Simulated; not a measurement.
# Infrared lines of KCl

KCl in the cubic space group Pm3̄m, with a = 3.635 Å. The modes were computed with LDA by linear response (a plane-wave cutoff of 420 eV and 6 × 6 × 6 k-points). Each line is drawn with a width of 4 cm⁻¹, chosen for the plot; the lines are those of transverse modes, and the longitudinal ones of polar modes lie higher.

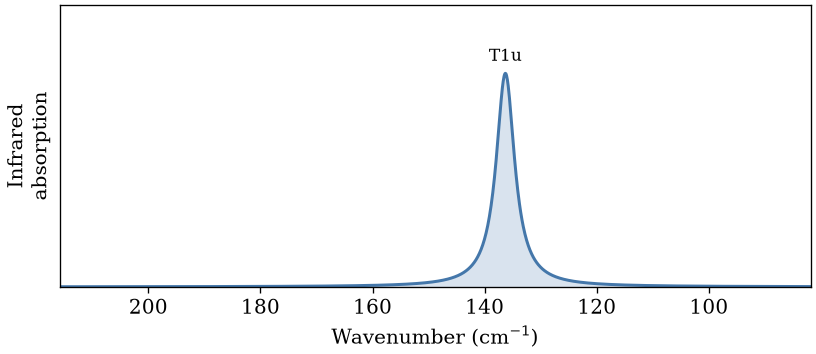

With two atoms in the primitive cell there are 3 optical modes. The two transverse ones lie at 136.3 cm⁻¹; the longitudinal one is lifted by its electric field. The vibrations raise the dielectric constant from 2.83 (electrons alone) to 6.97. By the Lyddane–Sachs–Teller relation the longitudinal partner of the single infrared mode then lies at 214 cm⁻¹.

This is not the usual form of KCl, which has the space group Fm3̄m.

Cost of the run (DFPT phonons, LDA, KCl, 2 atoms, k-mesh 6×6×6, cutoff 420 eV): 3.8 s of wall time on 4 threads of Arm Neoverse V2, shared host.
